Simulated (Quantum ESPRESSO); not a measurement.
# Which axis? Three views of K₃As

K₃As, hexagonal, space group P6₃/mmc (No. 194); a = 5.737 Å and c = 10.169 Å. Cell and atoms were relaxed with PBE with D3(BJ) dispersion in Quantum ESPRESSO.

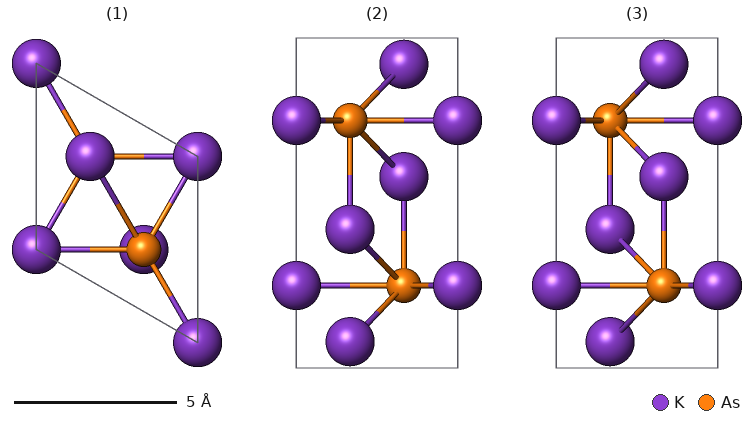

**Which panel looks down c?** Panel (1). Down c the outline of a hexagonal cell is a rhombus with angles of 60° and 120°, 5.74 Å on a side. The other two show rectangles of 4.97 by 10.17 Å, since a and b make an angle of 120° and so one of them is seen foreshortened.

Atoms that lie behind one another merge in such a view: the 14 balls drawn show at 10 places down a, 10 places down b and 6 places down c.

The structure is taken as given: this run doesn't tell whether it is the form that the compound takes at room conditions.

The run (Quantum ESPRESSO's pw.x, cell relaxation, PBE+D3(BJ), K3As, 8 atoms, k-mesh 6×6×4, cutoff 1142.9 eV) took 12 min on 8 MPI ranks of Arm Neoverse V1, shared host.

[This study's Quantum ESPRESSO runs used version 7.5.]
